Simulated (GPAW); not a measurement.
# Cost against accuracy in the optics of K2S

How far do the settings move the optical read-outs of K2S?

Calculated with GPAW 26.7.0; DFT, PBE, plane-wave PAW (GPAW data sets), scalar-relativistic, RPA, optical limit.

### 1. Set-up

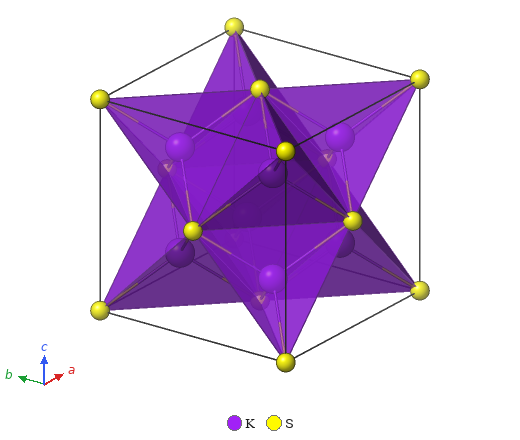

The cell as given, from a free direction (potassium purple, sulfur yellow). This picture shows the conventional cell, with its axes. Some periodic images of atoms are drawn too.

As a file:

```
K S
1.0
     0.00000    3.69550    3.69550
     3.69550    0.00000    3.69550
     3.69550    3.69550    0.00000
K S
2 1
Direct
  0.75000 0.75000 0.75000
  0.25000 0.25000 0.25000
  0.00000 0.00000 0.00000
```

### 2. Ground state

The self-consistent density comes first; it also tells whether there is a gap, which decides the occupations and the need for a Drude term.

This step: DFT, PBE, plane-wave PAW (GPAW data sets), scalar-relativistic, ground state (GPAW 26.7.0).

Contents of gs.py:

```python
from ase import Atoms
from ase.dft.bandgap import bandgap
from gpaw import GPAW, PW, FermiDirac

atoms = Atoms(['K', 'K', 'S'],
              cell=[[0.000000000000, 3.695500000000, 3.695500000000],
                    [3.695500000000, 0.000000000000, 3.695500000000],
                    [3.695500000000, 3.695500000000, 0.000000000000]],
              scaled_positions=[[0.750000000000, 0.750000000000, 0.750000000000],
                                [0.250000000000, 0.250000000000, 0.250000000000],
                                [0.000000000000, 0.000000000000, 0.000000000000]],
              pbc=[True, True, True])
atoms.calc = GPAW(mode=PW(500), xc='PBE', kpts={'size': (5, 5, 5), 'gamma': True},
                  occupations=FermiDirac(0.05), maxiter=150, txt='gs.txt')
print('energy (eV)', atoms.get_potential_energy())
print('Fermi level (eV)', atoms.calc.get_fermi_level())
print('valence electrons', atoms.calc.get_number_of_electrons())
print('gap (eV)', bandgap(atoms.calc, output=None)[0])
print('direct gap (eV)', bandgap(atoms.calc, direct=True, output=None)[0])
atoms.calc.write('gs.gpw')
```

On the command line:

```
$ OMP_NUM_THREADS=1 python gs.py
```

Numbers of over 12 decimals in the logs are rounded to 6 here.

The log of the run:

```text
__  _  _
 | _ |_)|_||  |
 |__||  | ||/\| - 26.7.0

Versions:
  Python: 3.12.14
  ASE:    3.29.0
  Numpy:  2.5.5
  Scipy:  1.18.1
  Libxc:  7.0.0

Input parameters:
  mode=PW(ecut=500.0),
  kpts=MonkhorstPack(size=(5, 5, 5), gamma=True),
  maxiter=150,
  occupations=Occupations(name='fermi-dirac', width=0.05, fixmagmom=False),
  xc=XC(name='PBE')

Diagonalizing LCAO Hamiltonian
Converting LCAO to pw mode

[...]
|         12 |         3.819 |     0.000 |
|         13 |         8.889 |     0.000 |

Gap: 2.407 eV
Transition (v -> c):
  (s=0, k=6, n=11, [0.40, 0.40, -0.20]) -> (s=0, k=0, n=12, [0.00, 0.00, 0.00])
Direct/indirect transitions are different
Direct gap: 2.595 eV
Transition at: (s=0, k=0, n=11, [0.00, 0.00, 0.00])

--- standard output ---
energy (eV) -9.755826
Fermi level (eV) 2.718549
valence electrons 24.0
gap (eV) 2.407495
direct gap (eV) 2.595035
[key lines of the parts left out:]
Converged in 9 steps
Free energy:      -9.755826
dipole moment: (-23.677156, -23.677156, -23.677156)  # |e|*Ang
```

It took 6.9 s on 1 thread of Arm Neoverse V2, shared host; peak memory 0.15 GiB.

Numbers from this step:

```
energy                 : -9.756 eV
Fermi energy           : 2.719 eV
gap on the k-mesh      : 2.407 eV
direct gap on the mesh : 2.595 eV
electrons              : 24
```

There is a gap, 2.41 eV on this mesh (points off the mesh can give less), so no carriers' term is needed.

### 3. Bands for the response

The response needs many more empty bands than the density does.

This step: DFT, PBE, plane-wave PAW (GPAW data sets), scalar-relativistic, bands at fixed density (GPAW 26.7.0).

Contents of nscf.py:

```python
from ase.dft.bandgap import bandgap
from gpaw import GPAW, FermiDirac

calc = GPAW('gs.gpw').fixed_density(kpts={'size': (8, 8, 8), 'gamma': True}, nbands=66, convergence={'bands': 60},
                                    occupations=FermiDirac(0.001), txt='nscf.txt')
print('gap (eV)', bandgap(calc, output=None)[0])
print('direct gap (eV)', bandgap(calc, direct=True, output=None)[0])
print('top band over the Fermi level (eV)', min(calc.get_eigenvalues(kpt=k)[59] for k in range(len(calc.get_ibz_k_points()))) - calc.get_fermi_level())
calc.write('full.gpw', mode='all')
```

On the command line:

```
$ OMP_NUM_THREADS=1 python nscf.py
```

The log of the run:

```text
Diagonalizing LCAO Hamiltonian
Converting LCAO to pw mode
convergence criteria:
- Maximum integral of absolute [eigenst]ate change: 4e-08 eV^2 / valence electron
maximum number of iterations: 150

SCF iterations
|iter     |      energy | eigst |  dens |
|iter:   1||             | +3.81 |       |
|iter:   2||             | +2.54 |       |
|iter:   3||             | +1.37 |       |
[...]
|iter:  12||             | -6.71 |       |
|iter:  13||             | -7.13 |       |
|iter:  14||             | -7.40c|       |
SCF steps: 14
  __  _  _
 | _ |_)|_||  |
 |__||  | ||/\| - 26.7.0

Versions:
  Python: 3.12.14
  ASE:    3.29.0
  Numpy:  2.5.5
  Scipy:  1.18.1
  Libxc:  7.0.0

Input parameters:
  mode=PW(ecut=500.0),
  convergence={'bands': 60},
  gpts=array([27, 27, 27]),
  kpts=MonkhorstPack(size=(8, 8, 8), gamma=True),
  maxiter=150,
  nbands=66,
  occupations=Occupations(name='fermi-dirac', width=0.001, fixmagmom=False),
  parallel={},
  xc=XC(name='PBE')

--- standard output ---
gap (eV) 2.398175
direct gap (eV) 2.595035
top band over the Fermi level (eV) 26.309690
```

Run time: 1.8 min. Hardware: 1 thread; peak memory 0.25 GiB.

Read-outs, printed or worked out from the files:

```
gap on the k-mesh : 2.398 eV
```

### 4. Dielectric function, RPA

Transitions between filled and empty bands, summed over the zone, give the optical response, so mesh, band count and broadening shape it.

The induced potential is part of this response.

This step: DFT, PBE, plane-wave PAW (GPAW data sets), scalar-relativistic, RPA, optical limit (GPAW 26.7.0).

Contents of df.py:

```python
from gpaw.response.df import DielectricFunction

df = DielectricFunction('full.gpw', frequencies={'type': 'nonlinear', 'domega0': 0.03, 'omega2': 8},
                        ecut=60,
                        eta=0.1,
                        nbands=60,
                        txt='df.txt')
for direction in ['x']:
    df.get_dielectric_function(xc='RPA', direction=direction, filename=f'df_{direction}.csv')
```

On the command line:

```
$ OMP_NUM_THREADS=1 python df.py
```

The log of the run:

```text
Using integrator: PointIntegrator
NonLinearFrequencyDescriptor(from 0.000 to 60.499 eV, 489 points)
Nonperiodic BCs:  [False False False]
Using integrator: PointIntegrator
NonLinearFrequencyDescriptor(from 0.000 to 60.499 eV, 489 points)
Nonperiodic BCs:  [False False False]

Calculating chi0 body with:
    Ground state adapter containing:
    Number of spins: 1
    Number of kpoints: 512
    Number of irreducible kpoints: 29
    Number of completely occupied states: 12
    Number of partially occupied states: 12

    Linear response parametrization:
    q_c: [0.0, 0.0, 0.0]
[...]
Calculating chi0 optical extensions with:
    Ground state adapter containing:
    Number of spins: 1
    Number of kpoints: 512
    Number of irreducible kpoints: 29
    Number of completely occupied states: 12
    Number of partially occupied states: 12

    Linear response parametrization:
    Number of frequency points: 489
    Planewave cutoff: 60.0
    Number of bands: 60
    Number of planewaves: 113
    Broadening (eta): 0.1
Integrating chi0 head and wings.

Symmetries of q_c:
    Direct symmetries (Uq -> q): 48
    Indirect symmetries (TUq -> q): 0
In total 48 allowed symmetries.

29 groups of equivalent kpoints. 94.3359375% reduction.

Integral kind: spectral function wings
```

Wall time 18 s (1 thread); peak memory 0.51 GiB.

This step gave:

```
electronic dielectric constant ε∞, mean over x, y and z (by symmetry where fewer were run) : 2.804
main peak of Im epsilon, first axis                                                        : 8.985 eV
centre of weight of the strongest loss peak in the window                                  : 10.17 eV
```

The Im ε, E ∥ x has structure finer than the step of the table below, so its rows give means over 1 eV, whole bins alone (the curve runs from 0 to 21.9 eV). Peaks (eV: height): 3.6: 1.64, 4.3: 2.7, 5.6: 2.88, 9.0: 3.00, 12.0: 0.835, 18.2: 0.792.

Values under the direct gap are tails of Lorentzian lines. Table of Im ε, E ∥ x by photon energy; means over each step:

```csv
photon energy (eV),"Im ε, E ∥ x"
1,0.0138
2,0.0593
3,0.704
4,1.93
5,1.22
6,2.56
7,1.57
8,1.51
9,2.30
10,0.808
11,0.341
12,0.701
13,0.547
14,0.598
15,0.748
16,0.603
17,0.366
18,0.594
19,0.644
20,0.566
21,0.658
```

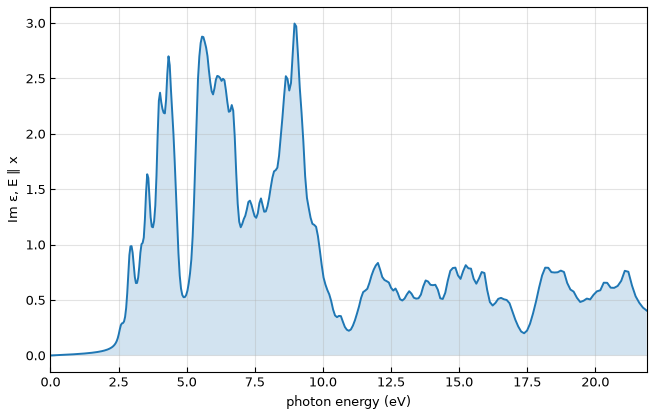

Im ε, E ∥ x against photon energy.

### 5. ALDA kernel

ALDA on top of RPA lets exchange and correlation respond too.

This step: DFT, PBE, plane-wave PAW (GPAW data sets), scalar-relativistic, linear-response TDDFT with the ALDA kernel, optical limit (GPAW 26.7.0).

df.py, as its differences from that of step 4:

```diff
@@ -8,2 +8,2 @@
 for direction in ['x']:
-    df.get_dielectric_function(xc='RPA', direction=direction, filename=f'df_{direction}.csv')
+    df.get_dielectric_function(xc='ALDA', direction=direction, filename=f'df_{direction}.csv')
```

On the command line:

```
$ OMP_NUM_THREADS=1 python df.py
```

The log of the run:

```text
Using integrator: PointIntegrator
NonLinearFrequencyDescriptor(from 0.000 to 60.499 eV, 489 points)
Nonperiodic BCs:  [False False False]
Using integrator: PointIntegrator
NonLinearFrequencyDescriptor(from 0.000 to 60.499 eV, 489 points)
Nonperiodic BCs:  [False False False]

Calculating chi0 body with:
    Ground state adapter containing:
    Number of spins: 1
    Number of kpoints: 512
    Number of irreducible kpoints: 29
    Number of completely occupied states: 12
    Number of partially occupied states: 12

    Linear response parametrization:
    q_c: [0.0, 0.0, 0.0]
[...]
Calculating chi0 optical extensions with:
    Ground state adapter containing:
    Number of spins: 1
    Number of kpoints: 512
    Number of irreducible kpoints: 29
    Number of completely occupied states: 12
    Number of partially occupied states: 12

    Linear response parametrization:
    Number of frequency points: 489
    Planewave cutoff: 60.0
    Number of bands: 60
    Number of planewaves: 113
    Broadening (eta): 0.1
Integrating chi0 head and wings.

Symmetries of q_c:
    Direct symmetries (Uq -> q): 48
    Indirect symmetries (TUq -> q): 0
In total 48 allowed symmetries.

29 groups of equivalent kpoints. 94.3359375% reduction.

Integral kind: spectral function wings
```

Wall time 22 s (1 thread); peak memory 1.1 GiB.

Numbers from this step:

```
electronic dielectric constant ε∞, mean over x, y and z (by symmetry where fewer were run) : 3.039
main peak of Im epsilon, first axis                                                        : 5.512 eV
centre of weight of the strongest loss peak in the window                                  : 9.908 eV
```

The Im ε has structure finer than the step of the table below, so its rows give means over 1 eV, whole bins alone (the curve runs from 0 to 21.9 eV). Peaks (eV: height): base run 3.6: 1.64, 4.3: 2.7, 5.6: 2.88, 9.0: 3.00, 12.0: 0.835, 18.2: 0.792; ALDA kernel 3.6: 2.15, 4.0: 3.10, 5.5: 3.48, 8.6: 2.98, 12.0: 0.903, 21.1: 0.950.

The runs together. Im ε against photon energy; means over each step:

```csv
photon energy (eV),base run,ALDA kernel
1,0.0138,0.0167
2,0.0593,0.0728
3,0.704,0.904
4,1.93,2.37
5,1.22,1.44
6,2.56,2.92
7,1.57,1.60
8,1.51,1.96
9,2.30,2.10
10,0.808,0.601
11,0.341,0.367
12,0.701,0.755
13,0.547,0.672
14,0.598,0.656
15,0.748,0.754
16,0.603,0.513
17,0.366,0.363
18,0.594,0.742
19,0.644,0.700
20,0.566,0.671
21,0.658,0.829
```

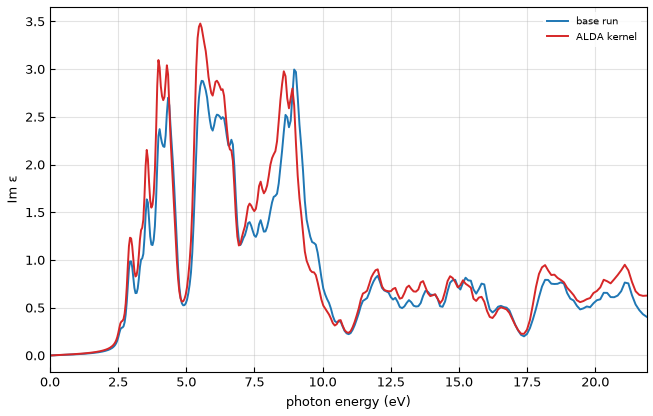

Im ε against photon energy.

ε∞ goes from 2.80 to 3.04, the main peak, at 8.99 eV before, now lies at 5.51 eV and the centre of weight of the strongest loss peak goes from 10.2 to 9.91 eV, at about the same cost with the bands' step included (this step alone took 22 s, against 18 s).

### 6. Results

```json
{
  "electronic dielectric constant ε∞, mean over x, y and z (by symmetry where fewer were run) (RPA)": "2.80",
  "main peak of Im epsilon, first axis": "8.99 eV",
  "centre of weight of the strongest loss peak in the window, first axis": "10.2 eV"
}
```

In words: ε∞ moves in “ALDA kernel” (+8 %). On the mesh the gap is 2.40 eV and the least direct gap 2.60 eV, so on this mesh the band edges lie at different points. In the base spectrum excitons and phonon-assisted transitions are missing; PBE gaps are as a rule too small, which pulls the onset down and ε∞ up. The sum runs over mesh points, so small or evenly spaced maxima can still be ripples of the mesh.

[Machine, clock and banner lines and Python warnings are left out of the logs.]

[Logs are printed without paths, hosts, clocks, repeated set-up lines and the standing remarks that a program may print on its own settings, such as how far it seeks lower states.]

[Hosts, paths, dates, database ids (printed as entryN), source tags and the programs' standing remarks are cut or masked in the printed files.]
